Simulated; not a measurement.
# Refractive index and extinction of TiO₂

Rutile (TiO₂), space group P4₂/mnm (No. 136), a = 4.591 Å and c = 2.939 Å. The response was computed with PBEsol, for independent particles, on a mesh of 6 × 6 × 10 k-points with the bands interpolated in between, with Gaussian lines of 0.17 eV full width. The curves follow from the dielectric function for the field along the optic axis.

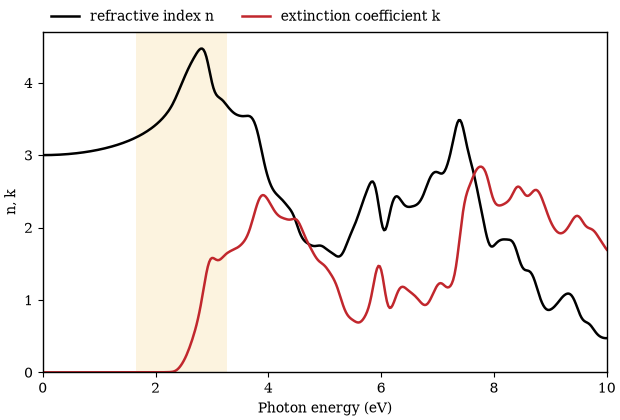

Far below the gap n is 3.00, and at 1 eV it has grown to 3.08. The smallest vertical gap is 1.87 eV. n is largest at 2.8 eV, with 4.47. k, which sets how fast the wave dies away, is largest at 7.8 eV (2.84). Visible light is shaded.

Excitons are missing, so measured absorption is stronger near its onset. Local fields are left out too. Since PBEsol tends to underestimate gaps, a measured spectrum probably starts at higher energy, and what the run absorbs below the true gap is an error of the functional.

Cost of the run (SCF, optical response and bands, PBEsol, TiO2, 6 atoms, k-mesh 5×5×8, cutoff 420 eV, dense mesh 6×6×10): 16 s of wall time on 4 threads of Intel Xeon Platinum 8488C (Sapphire Rapids), shared host.
